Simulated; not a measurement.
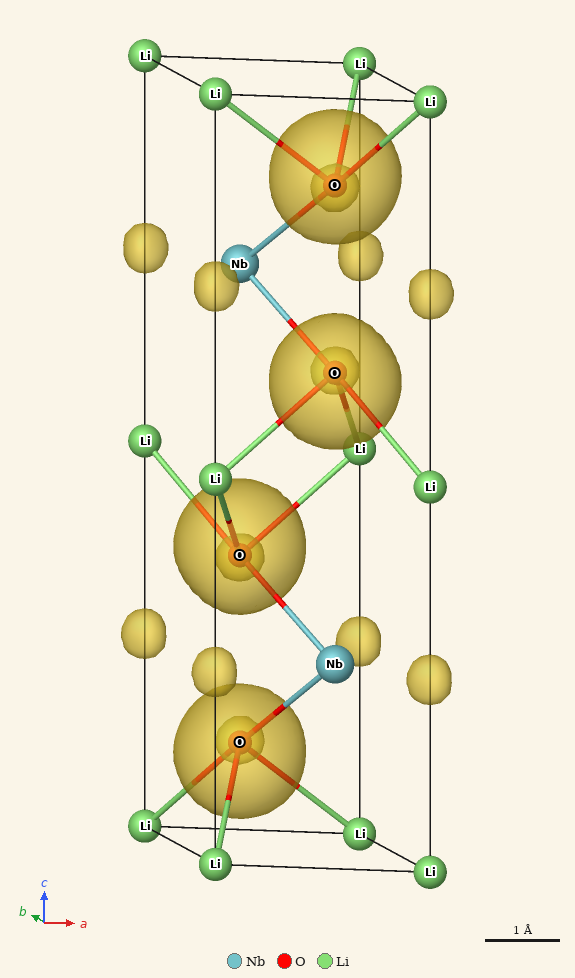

Figure. LiNbO$_{2}$. Isosurface of the electron localisation function at 0.65 (yellow), seen slightly off an axis. Core shells and regions of very low density are left out. Sticks mark near contacts.

Space group P6₃/mmc; computed pressure about −12 GPa in this cell.

Method: Kohn-Sham DFT of a periodic cell, PBEsol, built-in PAW.

Core electrons are frozen (PAW), and the valence fields are smoothed inside the atomic spheres.

**Identify the bonds, lone pairs and shells in this picture.**

At this value the surface marks out four regions wrapped around O (the valence shell of each) and two pockets between the atoms, centred on no nucleus (multi-centre or interstitial), counted in one cell of 8 atoms. Any copies at cell faces, edges or corners count once. Profiles from the grid: Nb–O (2.15 Å): the ELF peaks at about 0.80 in the valence shell of O, 0.6 Å from its nucleus, and drops to about 0.20 between the two atoms: no localised pair shows between them. Li–O (2.20 Å): the ELF peaks at about 0.85 in the valence shell of O, 0.6 Å from its nucleus, and falls to about 0 next to Li; a largely ionic contact.

**Does the calculation give a band gap?**

It is gapped, with a Kohn–Sham gap of 1.5 eV on the k-point mesh (the band edges may lie off the mesh, which would make the gap smaller).

The PBEsol single point behind this (8 atoms in its input) took 1.7 s on 4 threads of Intel Xeon Platinum 8488C (Sapphire Rapids), with a peak memory of 0.46 GiB. The command was `dft run input.yaml --threads 4 --pin off --max-ram 11264MiB --backend cpu --events-out ev --progress --plain --runs-dir out`. The host was shared with other jobs. The program was a development build.
